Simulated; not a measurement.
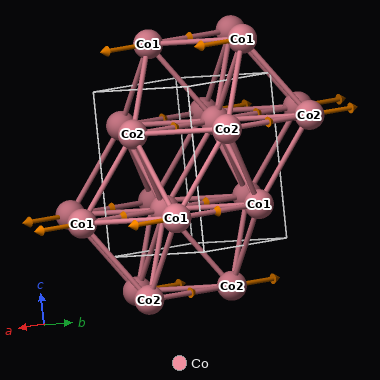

The system is Co (P6_3/mmc, No. 194; 2 atoms in the cell); the picture shows the reference structure; orange arrows give the pattern of the mode. The energy is mapped over a normal mode and a strain (zone-centre modes of the 2-atom cell of this scan) (x along [1 0 0], y along [1 2 0], z along [0 0 1] of the conventional cell). The first coordinate is: amplitude of mode 4 (149 cm⁻¹), largest displacement in the unstrained cell; the second: strain +e along z and -e/2 along x and y. Nothing is relaxed (the pattern is fixed in fractional coordinates). The grid has 5 × 5 points; 15 points were computed and 10 follow by symmetry. Points are written as (first, second). Energies are in meV per cell, from the lowest grid point. The electronic state followed may not be the lowest one. The calculation used an electronic-structure code, DFT PBE, scalar-relativistic, plane waves, PAW. Settings: cutoff 520 eV, k-mesh 21×21×12 in the order of the run's cell vectors, gaussian smearing 0.15 eV, spin-polarised.

Its coordinates:

```yaml
crystal:
  lattice:
    - [2.49328, 0.00000, 0.00000]
    - [-1.24664, 2.15925, 0.00000]
    - [0.00000, 0.00000, 4.03239]
  atoms:
    - { symbol: Co, position: [0.66667, 0.33333, 0.25000] }
    - { symbol: Co, position: [0.33333, 0.66667, 0.75000] }
```

Range: amplitude of mode 4 (149 cm⁻¹), largest displacement in the unstrained cell from −0.250 to 0.250 Å; strain +e along z and -e/2 along x and y from −7.0 to 7.0 %.

### Predict the map.

The lowest grid point is at (0.000 Å, 0.0 %). No other kind of well shows on this grid. The highest grid point, (−0.250 Å, −7.0 %), lies 535 meV above the lowest.

```
second ↓, first →  −0.250  −0.125  0.000  0.125  0.250
              7.0     331     196    142    196    331
              3.5     261      98     36     98    261
              0.0     269      74      0     74    269
             −3.5     359     125     37    125    359
             −7.0     535     249    147    249    535
```

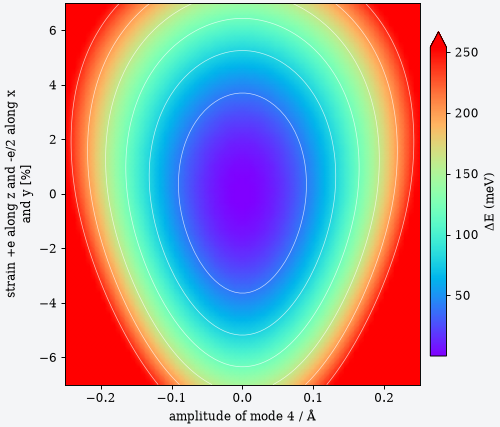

The picture shows a smooth colour map with a few white contour lines, one colour for all values above the top of the scale. Between grid points the surface is interpolated.

Each point was launched as `dft run input.yaml --threads 2 --pin off --max-ram 4096MiB --backend cpu --events-out ev --progress --plain --runs-dir out`. The whole map (15 points run) took 8.5 min on 2 threads of Intel(R) Xeon(R) 6975P-C (Granite Rapids), with other jobs on the host.

PAW datasets: the set soft_1.
